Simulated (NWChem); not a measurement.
Single-point calculation, with input and output: GeF2 (part 1 of 2)

GeF2, SMILES [F][Ge][F], computed with Slater/SBKJC-VDZ, RKS, core potentials sbkjc ecp, COSMO solvent dmso (NWChem 7.3.0).

The geometry comes from this level: PBE0-D4/def2-TZVP.

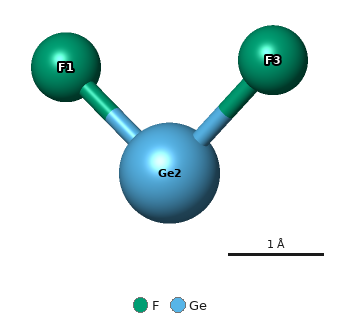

**Figure 1.** The structure as given in the input (ball-and-stick view, seen at a tilt; atoms are numbered from 1 in the order of the input). Sticks mark near contacts. Bond lengths as drawn: F–Ge 1.74 Å.

The input
```
start f2ge
title "F2Ge Slater"
memory stack 880 mb heap 220 mb global 1100 mb
charge 0
geometry autosym 0.1 noautoz
  F    -0.675900   -1.101800   -0.497500
  Ge    0.637500   -0.295200    0.320200
  F     0.027600    1.332100    0.164100
end
basis cartesian
  * library "sbkjc vdz ecp"
end
ecp
  F library "sbkjc ecp"
  Ge library "sbkjc ecp"
end
cosmo
  dielec 46.826
end
dft
  xc slater
  mult 1
  grid fine
  convergence energy 1e-05 damp 50 ncydp 30
  maxiter 50
  mulliken
end
esp
  restrain
  range 0.4
  spacing 0.035
  recalculate
end
task dft energy
task esp
```

Run on 1 thread of INTEL XEON PLATINUM @ 2.10GHz (Emerald Rapids), 24 GiB of memory available, shared host.

Launched with:
```bash
nwchem f2ge.nw > f2ge.out
```

What the program printed
```
Northwest Computational Chemistry Package (NWChem) 7.3.0
             --------------------------------------------------------

           Job information
           ---------------

    nwchem branch   = 7.3.0
    use scalapack   = T
    input           = f2ge.nw
    prefix          = f2ge.
    data base       = ./f2ge.db
    status          = startup
    nproc           =        1

           Memory information
           ------------------

    heap     =     28835836 doubles =      220.0 Mbytes
    stack    =    115343361 doubles =      880.0 Mbytes
    global   =    144179200 doubles =     1100.0 Mbytes (distinct from heap & stack)
    total    =    288358397 doubles =     2200.0 Mbytes
    verify   = yes
    hardfail = no

           Directory information
           ---------------------

  0 permanent = .
  0 scratch   = .

                                NWChem Input Module
                                -------------------

                                    F2Ge Slater
                                    -----------

 Scaling coordinates for geometry "geometry" by  1.889725989
 (inverse scale =  0.529177249)

 C2V symmetry detected

                             Geometry "geometry" -> ""
                             -------------------------

 Output coordinates in angstroms (scale by  1.889725989 to convert to a.u.)

  No.       Tag          Charge          X              Y              Z
 ---- ---------------- ---------- -------------- -------------- --------------
    1 F                    9.0000     1.30924559     0.00000000    -0.73814767
    2 Ge                  32.0000     0.00000000     0.00000000     0.41520806
    3 F                    9.0000    -1.30924559     0.00000000    -0.73814767

      Atomic Mass
      -----------

      F                 18.998400
      Ge                73.921900

 Effective nuclear repulsion energy (a.u.)     191.0627316074

            Nuclear Dipole moment (a.u.)
            ----------------------------
        X                 Y               Z
 ---------------- ---------------- ----------------
     0.0000000000     0.0000000000    -0.0000000000

      Symmetry information
      --------------------

 Group name             C2v
 Group number             16
 Group order               4
 No. of unique centers     2

      Symmetry unique atoms

     1    2

            XYZ format geometry
            -------------------
     3
 geometry
 F                     1.30924559     0.00000000    -0.73814767
 Ge                    0.00000000     0.00000000     0.41520806
 F                    -1.30924559     0.00000000    -0.73814767

 ==============================================================================
                                internuclear distances
 ------------------------------------------------------------------------------
       center one      |      center two      | atomic units |  angstroms
 ------------------------------------------------------------------------------
    2 Ge               |   1 F                |     3.29721  |     1.74481
    3 F                |   2 Ge               |     3.29721  |     1.74481
 ------------------------------------------------------------------------------
                         number of included internuclear distances:          2
 ==============================================================================

 ==============================================================================
                                 internuclear angles
 ------------------------------------------------------------------------------
        center 1       |       center 2       |       center 3       |  degrees
 ------------------------------------------------------------------------------
    1 F                |   2 Ge               |   3 F                |    97.24
 ------------------------------------------------------------------------------
                            number of included internuclear angles:          1
 ==============================================================================

 Summary of "ao basis" -> "" (cartesian)
 ------------------------------------------------------------------------------
       Tag                 Description            Shells   Functions and Types
 ---------------- ------------------------------  ------  ---------------------
 *                       sbkjc vdz ecp                on all atoms

                 ECP       "ecp basis" -> "" (cartesian)
                -----
  [basis functions not shown]

                                 NWChem DFT Module
                                 -----------------

                                    F2Ge Slater

                      Basis "ao basis" -> "ao basis" (cartesian)
                      -----
  [basis functions not shown]

 Summary of "ao basis" -> "ao basis" (cartesian)
 ------------------------------------------------------------------------------
       Tag                 Description            Shells   Functions and Types
 ---------------- ------------------------------  ------  ---------------------
 F                       sbkjc vdz ecp               4        8   2s2p
 Ge                      sbkjc vdz ecp               4        8   2s2p

 Summary of "ao basis" -> "ao basis" (cartesian)
 ------------------------------------------------------------------------------
       Tag                 Description            Shells   Functions and Types
 ---------------- ------------------------------  ------  ---------------------
 F                       sbkjc vdz ecp               4        8   2s2p
 Ge                      sbkjc vdz ecp               4        8   2s2p

      Symmetry analysis of basis
      --------------------------

        a1         10
        a2          2
        b1          8
        b2          4

 in cosmo_initialize ...

 solvent parameters
 solvname_short: unkn
 solvname_long:  unknown
 dielec:       46.8260

          ---------------
          -cosmo- solvent
          ---------------
 Cosmo: York-Karplus, doi: 10.1021/jp992097l
 dielectric constant -eps-     =  46.83
 screen = (eps-1)/(eps    )    =   0.97864
 surface charge correction     = lagrangian

   van der Waals surface
 --------------------------

 ---------- ATOMIC COORDINATES (A.U.) ------------ VDWR(ANG.) --
     1    2.47411541    0.00000000   -1.39489683     1.720
     2    0.00000000    0.00000000    0.78462947     2.223
     3   -2.47411541    0.00000000   -1.39489683     1.720
 number of segments per atom =         32
 number of   points per atom =         32
 atom (   nspa,  nppa )
 ----------------------
    1 (     20,     0 )       0
    2 (     20,     0 )       0
    3 (     20,     0 )       0
 number of -cosmo- surface points =       60
 molecular surface =     84.874 angstrom**2
 molecular volume  =     65.847 angstrom**3
 G(cav/disp)       =      1.284 kcal/mol
 -lineq- algorithm             =   0
 -bem- low  level              =   2
 -bem- from -octahedral-
 gaussian surface charge width =   4.50000
 degree of switching           =   1.00000
 switching function tolerance  =   0.00010
 atomic radii =
 --------------
    1  7.000  1.720
    2  4.000  2.223
    3  7.000  1.720
 ...... end of -cosmo- initialization ......

  Caching 1-el integrals

            General Information
            -------------------
          SCF calculation type: DFT
          Wavefunction type:  closed shell.
          No. of atoms     :     3
          No. of electrons :    18
           Alpha electrons :     9
            Beta electrons :     9
          Charge           :     0
          Spin multiplicity:     1
          Use of symmetry is: on ; symmetry adaption is: on
          Maximum number of iterations:  50
          AO basis - number of functions:    24
                     number of shells:    12
          Convergence on energy requested:  1.00D-05
          Convergence on density requested:  1.00D-05
          Convergence on gradient requested:  5.00D-04

              XC Information
              --------------
                        Slater Exchange Functional  1.000 local

             Grid Information
             ----------------
          Grid used for XC integration:  fine
          Radial quadrature: Mura-Knowles
          Angular quadrature: Lebedev.
          Tag              B.-S. Rad. Rad. Pts. Rad. Cut. Ang. Pts.
          ---              ---------- --------- --------- ---------
          F                   0.50       70           8.0       590
          Ge                  1.25      140           7.0       974
          Grid pruning is: on
          Number of quadrature shells:   210
          Spatial weights used:  Erf1

          Convergence Information
          -----------------------
          Convergence aids based upon iterative change in
          total energy or number of iterations.
          Levelshifting, if invoked, occurs when the
          HOMO/LUMO gap drops below (HL_TOL):  1.00D-02
          DIIS, if invoked, will attempt to extrapolate
          using up to (NFOCK): 10 stored Fock matrices.

                    Damping(50%)  Levelshifting(0.5)       DIIS
                  --------------- ------------------- ---------------
          dE  on:    start            ASAP                start
          dE off:   30 iters         50 iters            50 iters

      Screening Tolerance Information
      -------------------------------
          Density screening/tol_rho:  1.00D-10
          AO Gaussian exp screening on grid/accAOfunc:  12
          CD Gaussian exp screening on grid/accCDfunc:  20
          XC Gaussian exp screening on grid/accXCfunc:  20
          Schwarz screening/accCoul:  1.00D-08

      Superposition of Atomic Density Guess
      -------------------------------------

 Sum of atomic energies:         -54.77055248

      Non-variational initial energy
      ------------------------------

 Total energy =     -50.962301
 1-e energy   =    -140.131349
 2-e energy   =      62.282454
 HOMO         =      -0.353763
 LUMO         =      -0.036554

      Symmetry analysis of molecular orbitals - initial
      -------------------------------------------------

  Numbering of irreducible representations:

     1 a1          2 a2          3 b1          4 b2

  Orbital symmetries:

     1 a1          2 b1          3 a1          4 b1          5 a1
     6 b2          7 a2          8 b1          9 a1         10 b2
    11 b1         12 a1         13 b2         14 a1         15 b1
    16 a1         17 a1         18 a2         19 b2

   Time after variat. SCF:      0.1

     ---------------------------------------------
      Total Density - Mulliken Population Analysis
     ---------------------------------------------

    Atom       Charge   Shell Charges
 -----------   ------   -------------------------------------------------------
    1 F    7     7.69   1.51  4.43  0.42  1.32
    2 Ge   4     2.61   1.64  0.57  0.39  0.01
    3 F    7     7.69   1.51  4.43  0.42  1.32
   Time prior to 1st pass:      0.1

 Grid_pts file          = ./f2ge.gridpts.0
 Record size in doubles =  12289        No. of grid_pts per rec  =   3070
 Max. records in memory =     75        Max. recs in file   = *********

           Memory utilization after 1st SCF pass:
           Heap Space remaining (MW):        0.00                  12
          Stack Space remaining (MW):      115.34           115343092

   convergence    iter        energy       DeltaE   RMS-Dens  Diis-err    time
 ---------------- ----- ----------------- --------- --------- ---------  ------
     COSMO gas phase
 d=50,ls=0.0,diis     1    -50.7623082400 -7.76D+01  1.09D-01  1.12D+00     0.1
 d=50,ls=0.0,diis     2    -50.5620244798  2.00D-01  3.14D-02  1.36D+00     0.1
 d=50,ls=0.0,diis     3    -50.7833373173 -2.21D-01  1.32D-02  2.77D-01     0.2
 d=50,ls=0.0,diis     4    -50.8580469405 -7.47D-02  6.46D-03  6.89D-02     0.2
 d=50,ls=0.0,diis     5    -50.8896210953 -3.16D-02  3.23D-03  1.84D-02     0.2
  Resetting Diis
 d=50,ls=0.0,diis     6    -50.9041081005 -1.45D-02  1.71D-03  5.00D-03     0.2
 d=50,ls=0.0,diis     7    -50.9110445367 -6.94D-03  2.87D-03  1.24D-03     0.3
 d=50,ls=0.0,diis     8    -50.9142261923 -3.18D-03  7.01D-04  1.00D-03     0.3
 d=50,ls=0.0,diis     9    -50.9159789331 -1.75D-03  5.59D-04  3.89D-04     0.3
 d=50,ls=0.0,diis    10    -50.9168573209 -8.78D-04  2.84D-04  1.05D-04     0.3
 d=50,ls=0.0,diis    11    -50.9172918594 -4.35D-04  1.44D-04  2.63D-05     0.4
 d=50,ls=0.0,diis    12    -50.9175077402 -2.16D-04  7.23D-05  6.65D-06     0.4
 d=50,ls=0.0,diis    13    -50.9176153300 -1.08D-04  3.64D-05  1.67D-06     0.4
 d=50,ls=0.0,diis    14    -50.9176690360 -5.37D-05  1.82D-05  4.19D-07     0.4
  Singularity in Pulay matrix. Error and Fock matrices removed.
  Singularity in Pulay matrix. Error and Fock matrices removed.
  Singularity in Pulay matrix. Error and Fock matrices removed.
  Singularity in Pulay matrix. Error and Fock matrices removed.
  Singularity in Pulay matrix. Error and Fock matrices removed.
  Singularity in Pulay matrix. Error and Fock matrices removed.
 d=50,ls=0.0,diis    15    -50.9176958664 -2.68D-05  9.09D-06  1.05D-07     0.4
  Singularity in Pulay matrix. Error and Fock matrices removed.
  Singularity in Pulay matrix. Error and Fock matrices removed.
 d=50,ls=0.0,diis    16    -50.9177092759 -1.34D-05  4.55D-06  2.62D-08     0.5
  Singularity in Pulay matrix. Error and Fock matrices removed.
 d=50,ls=0.0,diis    17    -50.9177159793 -6.70D-06  2.27D-06  6.54D-09     0.5

           Memory utilization after 1st SCF pass:
           Heap Space remaining (MW):        0.00                  20
          Stack Space remaining (MW):      115.34           115343092

   convergence    iter        energy       DeltaE   RMS-Dens  Diis-err    time
 ---------------- ----- ----------------- --------- --------- ---------  ------
     COSMO solvation phase
 d=50,ls=0.0,diis     1    -50.9288677338 -1.12D-02  7.49D-03  3.81D-03     0.5
 d=50,ls=0.0,diis     2    -50.9295082587 -6.41D-04  2.46D-03  2.72D-03     0.5
 d=50,ls=0.0,diis     3    -50.9299960565 -4.88D-04  1.25D-03  6.49D-04     0.6
 d=50,ls=0.0,diis     4    -50.9302342075 -2.38D-04  6.04D-04  1.79D-04     0.6
 d=50,ls=0.0,diis     5    -50.9303498791 -1.16D-04  3.05D-04  4.43D-05     0.6
 d=50,ls=0.0,diis     6    -50.9304064537 -5.66D-05  1.52D-04  1.10D-05     0.7
 d=50,ls=0.0,diis     7    -50.9304344347 -2.80D-05  7.62D-05  2.76D-06     0.7
 d=50,ls=0.0,diis     8    -50.9304483498 -1.39D-05  3.81D-05  6.90D-07     0.7
  Singularity in Pulay matrix. Error and Fock matrices removed.
  Singularity in Pulay matrix. Error and Fock matrices removed.
  Singularity in Pulay matrix. Error and Fock matrices removed.
  Singularity in Pulay matrix. Error and Fock matrices removed.
  Singularity in Pulay matrix. Error and Fock matrices removed.
  Singularity in Pulay matrix. Error and Fock matrices removed.
  Singularity in Pulay matrix. Error and Fock matrices removed.
 d=50,ls=0.0,diis     9    -50.9304552885 -6.94D-06  1.91D-05  1.73D-07     0.7
  Singularity in Pulay matrix. Error and Fock matrices removed.
 d=50,ls=0.0,diis    10    -50.9304587532 -3.46D-06  9.53D-06  4.32D-08     0.8

         Total DFT energy =      -50.930458753163
      One electron energy =     -141.055333374431
           Coulomb energy =       72.155615205972
    Exchange-Corr. energy =       -9.024577989703
 Nuclear repulsion energy =       26.886594618268

             COSMO energy =        0.107242786730

 Numeric. integr. density =       18.000000086314
```

The NWChem run behind this (3 atoms in its input) took 1.6 s (wall time) on one thread of Intel Xeon Platinum 8581C (Emerald Rapids). The machine was shared, so the time is rough.
